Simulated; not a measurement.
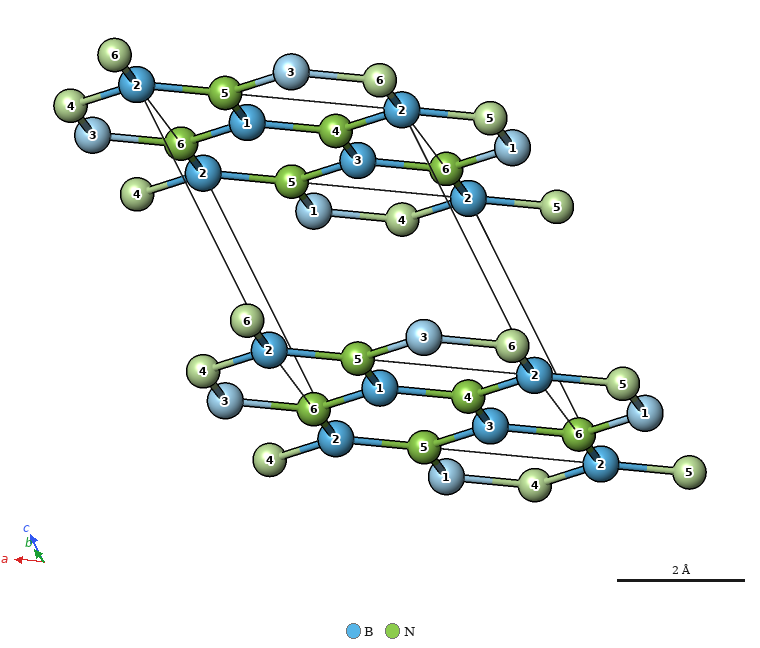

**Figure 1.** The input geometry (ball-and-stick view of the cell of the calculation, seen at an oblique angle; neighbours outside the cell are drawn fainter; atoms are numbered from 1 in the order of the input).

# Single-point calculation, with input and output: BN

The run: single-point calculation of BN (Fmm2, 6 atoms in the cell). Method and program: DFT PBE, scalar-relativistic, plane waves, PAW, no spin polarisation.

The structure derives from a Materials Project entry. It belongs to a series of runs on one base structure; here: band edges sought over the zone. Figures and captions count atoms from 1; the log counts them from 0 in places.

## Input
```yaml
crystal:
  lattice:
    - [0.0, 0.0, 4.350904587]
    - [-3.7683739983, 0.0, 2.1754522935]
    - [0.0, -4.2272696716, 2.1754522935]
  atoms:
    - { symbol: B, position: [0.6666911232, 0.6666666667, 0.0] }
    - { symbol: B, position: [2.44565e-05, 0.0, 0.0] }
    - { symbol: B, position: [0.3333577898, 0.3333333333, 0.0] }
    - { symbol: "N", position: [0.3333422002, 0.6666666667, 0.0] }
    - { symbol: "N", position: [0.6666755335, 0.0, 0.0] }
    - { symbol: "N", position: [8.8668e-06, 0.3333333333, 0.0] }
basis:
  ecutwfc: 420
kpoints:
  mp_grid: { grid: [8, 8, 8] }
  band_path: { path: [VBM, CBM], npoints: 2 }
hamiltonian:
  xc: pbe
scf:
  occupations: { method: gaussian, width: 0.02 }
output:
  forces: true
  stress: true
  eigenvalues: true
checkpoint:
  read: start.run
  write: ck
  compress: false
  write_wavefunctions: false
  write_every: 100000
```

Machine: 1 thread of Intel Xeon (Granite Rapids), 64 GiB of memory available, shared host.

Command:
```bash
dft run input.yaml --threads 1 --pin off --max-ram 2560MiB --backend cpu --events-out ev --progress --plain --runs-dir out
```

## The program's output
```
Engine: dft, x86_64-unknown-linux-gnu
Pseudopotentials: kind: paw
Pseudopotential: B, paw, valence charge 3, recommended cutoff 420 eV (normal), B.paw
Pseudopotential: N, paw, valence charge 5, recommended cutoff 420 eV (normal), N.paw
Functional definition: PBE
  parameter kappa = 0.804
  parameter beta = 0.06672455060314922
  exchange = pbe_x(kappa = kappa, mu = beta*pi^2/3)
  correlation = pbe_c(beta = beta)
Crystal: 6 atoms, lattice volume = 69.310 Å³
Basis set: ecut = 420 eV, 1341 PW (Γ), exchange–correlation on 60×60×64 points (8 copies of the dense FFT grid, shifted against one another)
Bands: 18, of which v1, the nominal top of the filled ones, is band 12 counted from 1 (11 counted from 0)
Symmetry: 12 space group operations
Space group: Fmm2 (ITA 42), of the structure as read, at distance tolerance 4.1e-5 Å
k-points: 95 of 512 (time reversal used)
Non-local potential: B, projectors of the file, l = 0: 2, l = 1: 2, l = 2: 1
Non-local potential: N, projectors of the file, l = 0: 2, l = 1: 2, l = 2: 1
PAW form: soft (Blöchl's): semilocal exchange-correlation on the pseudo side does not see the compensation charge
PAW one-centre angular grid: B, 110 points (default); XC on 64 Gauss nodes
PAW one-centre angular grid: N, 110 points (default); XC on 64 Gauss nodes
Initial density: read from a saved state, or passed on in memory by an earlier SCF of this step, an earlier step, the calling program or the single point that the run made first
Initial wavefunctions: pseudopotential atomic-orbital guess
Functional: x = pbe(κ = 0.804, μ = 0.2195149727645171), c = pbe(β = 0.06672455060314922)
iter 1 solved again at ethr=2.17e-8 eV; its pass at ethr=3.10e-3 eV (dr2=5.21e-6 eV) is discarded
SCF iter   1: F=—  HF=-1627.290638 eV  |F-HF|=—  |Δ(HF+E_count)|=         —  Δρ=6.62e-7  dr2=1.96e-10  ethr=2.17e-8  ⟨swp⟩=3.4  Hψ=15155  notcnv=0
eigensolver tolerance schedule: the retry pair's looser diagonalisation over-reported the residual by 26644.78 of it (diagonalisation noise at 0.23 of the residual, at the tolerance the schedule requests for it); recorded, not acted on — ethr = c·dr2/N_el stays at c = 1.0e-1
preconditioner: auto → none  [insulator: Δε(μ)=4.336 eV  Ē_g=15.298 eV  σ=0.020 eV  W_gap=1.00  n_scr=16 (ndim 8)  ℏωp=21.9 eV  f_vac=0.235  D(μ)=0.00/eV (n_scr^D=0)  ε∞_Penn≈3.0]
SCF iter   2: F=-1627.290638 eV  HF=-1627.290638 eV  |F-HF|=9.75e-11  |Δ(HF+E_count)|=   1.35e-9  Δρ=3.68e-7  dr2=3.82e-11  ethr=1.00e-12  ⟨swp⟩=6.1  Hψ=6585  notcnv=0
SCF 1 converged in 2 iterations: F = -1627.290638 eV  dr2 = 3.82e-11
  greatest PAW one-centre occupation: 0.796 electrons in one spin orbital (limit 2), on the N atom at site 5 (counted from 0), in its partial waves of l = 0
NSCF: frozen V_eff on 46 k-points
NSCF: frozen V_eff on 46 k-points
NSCF: frozen V_eff on 46 k-points
NSCF: frozen V_eff on 46 k-points
NSCF: frozen V_eff on 46 k-points
NSCF: frozen V_eff on 32 k-points
NSCF: frozen V_eff on 12 k-points
NSCF: frozen V_eff on 8 k-points
NSCF: frozen V_eff on 6 k-points
NSCF: frozen V_eff on 11 k-points
NSCF: frozen V_eff on 7 k-points
NSCF: frozen V_eff on 2 k-points
NSCF: frozen V_eff on 3 k-points
SCF converged after 2 iterations
Free energy (F): -1627.290638 eV
Harris-Foulkes:  -1627.290638 eV  (|F-HF|=9.75e-11)
Internal energy: -1627.290638 eV  (E = F + TS)
E sigma→0 (E₀):  -1627.290638 eV
Fermi energy:    4.646540 eV
--- Per-component energies (eV) ---
  E_band       = -111.925822
  E_kinetic    = 548.269527
  E_local      = -1462.451537  (includes V_loc(G=0)·N_el)
  E_nonlocal   = 173.119287
  E_hartree    = 519.894274
  E_xc         = -276.008108
  E_vxc        = -342.331999  (∫ρ·V_xc dr)
  E_paw        = -620.268626  (= ΣΔE_a)
  E_vpaw       = -68.320008  (= ΣTr[D̂ρ^β])
  E_aug_tail   = 0.000301  (compensation charges beyond the density's cutoff)
  E_ewald      = -509.845757
  E_smearing   = -0.000000  (= −TS)
  E_closure    = 0.000000  (closes the sum)
  Σ components = -1627.290638   (vs F -1627.290638, Δ=0.00e0)
--- Forces (eV/Å), atoms counted from 1 ---
  atom   1  B     -0.00000000     0.00000000    -0.00001281
  atom   2  B     -0.00000000     0.00000000    -0.00001281
  atom   3  B     -0.00000000     0.00000000    -0.00001281
  atom   4  N      0.00000000    -0.00000000     0.00001280
  atom   5  N      0.00000000    -0.00000000     0.00001280
  atom   6  N      0.00000000    -0.00000000     0.00001280
  max |Σ_I F_I| component: 1.05e-8 eV/Å
--- Stress (GPa, compression-positive) ---
       -0.005483       0.000000       0.000000
        0.000000       0.041666      -0.000000
        0.000000      -0.000000      -0.006510
  P = ⅓ Tr σ = 0.0099 GPa (0.099 kbar)
--- Band table (eV; the first three rows and the last of 95) ---
  k-point 0: bands = ["-15.1795", "-11.5320", "-11.5320", "-5.4060", "-5.4060", "-4.6989", "-4.6989", "-2.4669", "1.0991", "1.0993", "2.4146", "2.4146", "6.8147", "7.0172", "7.0172", "13.9835", "13.9945", "14.5418"]
  k-point 1: bands = ["-15.1744", "-11.5326", "-11.5326", "-5.4068", "-5.4068", "-4.7007", "-4.7007", "-2.5556", "1.0985", "1.0990", "2.4243", "2.4243", "7.0423", "7.0423", "7.1476", "13.9841", "13.9920", "14.4513"]
  k-point 2: bands = ["-15.1618", "-11.5343", "-11.5343", "-5.4091", "-5.4091", "-4.7050", "-4.7050", "-2.7577", "1.0975", "1.0993", "2.4472", "2.4472", "7.1062", "7.1062", "8.0543", "13.9758", "13.9862", "13.9927"]
  k-point 94: bands = ["-14.0032", "-12.7635", "-12.7635", "-5.1369", "-5.1369", "-2.6277", "-1.7425", "-1.7425", "-1.4395", "-0.5072", "0.7430", "0.7430", "8.7703", "8.7703", "10.3202", "10.9871", "10.9871", "12.6816"]
```

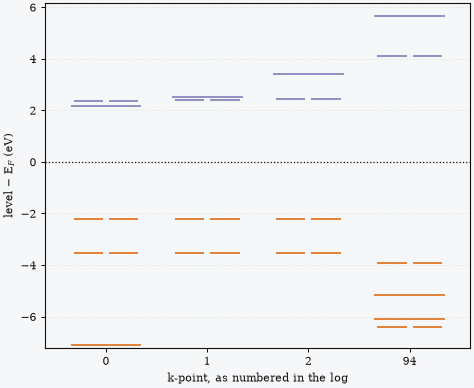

**Figure 2.** Kohn–Sham levels near the Fermi level (dotted) at the few k-points that the log prints; levels within 0.02 eV of each other stand side by side. Among these points the highest filled and lowest empty levels are 4.37 eV apart; the gap on the full mesh, 4.34 eV, has an edge at a point that isn't printed.

## Summary

| quantity | value |
| --- | --- |
| outcome | converged |
| space group (tolerance 0.01 Å) | Fmm2 (42) |
| electrons treated | 24 |
| free energy | −1627.2906 eV |
| Fermi energy | 4.647 eV |
| gap on the k-point mesh | 4.34 eV |
| gap on the band path | 4.33 eV |
| pressure | 0.01 GPa |
| largest force (length of the vector) | under 0.001 eV/Å |
| wall time | 11 s |
| peak memory | 0.43 GiB |
